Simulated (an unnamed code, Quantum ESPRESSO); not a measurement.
The system is Rb2Te, space group Fm-3m.

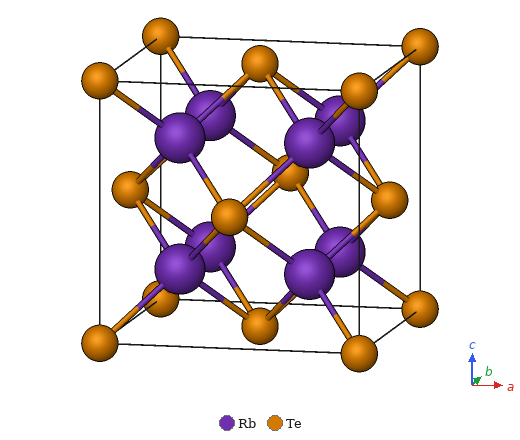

The structure (rubidium purple, tellurium orange). Some periodic images of atoms are drawn too.

```
Rb Te
1.0
     0.00000    4.13051    4.13051
     4.13051    0.00000    4.13051
     4.13051    4.13051    0.00000
Rb Te
2 1
Direct
  0.25000 0.25000 0.25000
  0.75000 0.75000 0.75000
  0.00000 0.00000 0.00000
```

Method: DFT LDA, scalar-relativistic, plane waves, PAW (unnamed code). Settings: cutoff 420 eV, 6×6×6 k-mesh, fixed occupations. Semilocal functionals usually give gaps that are too small, and light masses that are too light along with them. Spin–orbit coupling is left out, which can shift and split bands of the heavier elements.

What does the calculation give for the ε₀ (ions relaxed, fixed cell)?

Cubic symmetry reduces a second-rank tensor to one number. Polar modes add to the electronic screening, so the static value lies above ε∞ (3.63 on average), here by 2.05. The ε₀ (ions relaxed, fixed cell) is isotropic, 5.68.

ε₀ (ions relaxed, fixed cell):

```
5.68 0.00 0.00
0.00 5.68 0.00
0.00 0.00 5.68
```

Wall times in the study that this comes from, which may hold more runs than are used here (LDA, Rb2Te, 3 atoms), on shared hosts:

| program | run | k-mesh | cutoff | dense mesh | hardware | runs | wall time |
| --- | --- | --- | --- | --- | --- | --- | --- |
| unnamed code | SCF | 4×4×4 to 6×6×6 | 420 eV | – | 4 threads of Arm Neoverse V2 | 2 | 0.45 to 0.8 s each |
| unnamed code | SCF, dense-mesh levels and bands, from a saved state | 6×6×6 | 420 eV | 12×12×12 | 4 threads of Arm Neoverse V2 | 1 | 2.9 s |
| unnamed code | SCF and states at listed k-points, from a saved state | 6×6×6 | 420 eV | – | 4 threads of Arm Neoverse V2 | 1 | 4.2 s |
| unnamed code | SCF and states at listed k-points | 4×4×4 | 420 eV | – | 4 threads of Arm Neoverse V2 | 4 | 0.67 to 0.89 s each |
| unnamed code | relaxation of atoms and states at listed k-points | 4×4×4 | 420 eV | – | 4 threads of Arm Neoverse V2 | 2 | 1.9 to 2 s each |
| unnamed code | DFPT phonons | 6×6×6 | 420 eV | – | 4 threads of Arm Neoverse V2 | 1 | 24 s |

Each time is that of one step. Some steps read the files of earlier runs, which need not all be listed here.

[Launcher and loader lines and one remark on files are left out of these logs.]

[Logs are printed without paths, hosts, clocks, repeated set-up lines and the standing remarks that a program may print on its own settings, such as how far it seeks lower states.]

[Hosts, paths, dates, database ids (printed as entryN), source tags and the programs' standing remarks are cut or masked in the printed files.]

[This study's Quantum ESPRESSO runs used version 7.5.]
